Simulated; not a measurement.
# Thermal expansion of MgS

Niningerite (MgS, space group Fm3̄m, No. 225), a = 5.182 Å. Computed with PBEsol phonons from the program in the quasi-harmonic approximation.

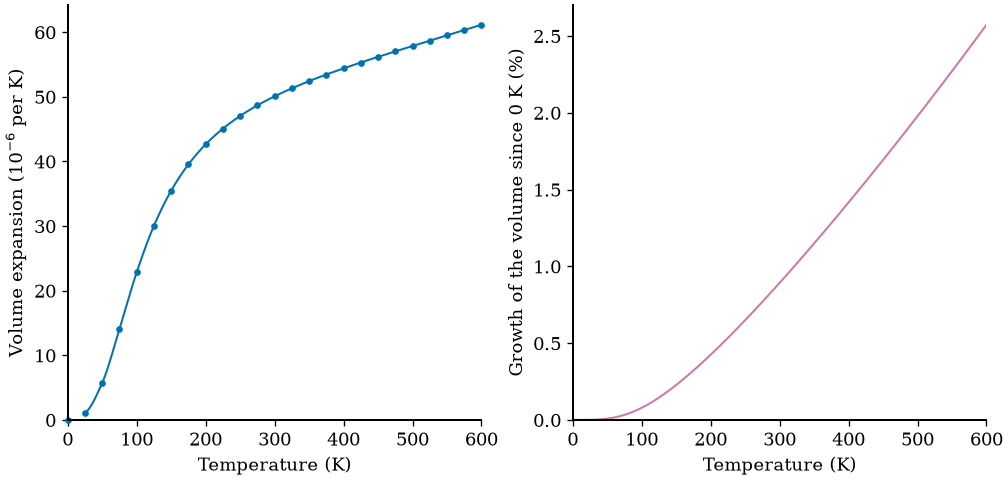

At 300 K the volume grows by 50.1 × 10⁻⁶ per kelvin, which is 16.7 × 10⁻⁶ for a length. From 0 to 600 K the volume grows by 2.57 % in all. These are quasi-harmonic values: phonons at several volumes, no other anharmonic effects.

Cost of the run (DFPT phonons, PBEsol, MgS, 2 atoms, k-mesh 8×8×8, cutoff 420 eV, q-mesh 4×4×4): 55 s of wall time on 4 threads of Arm Neoverse V1, shared host.
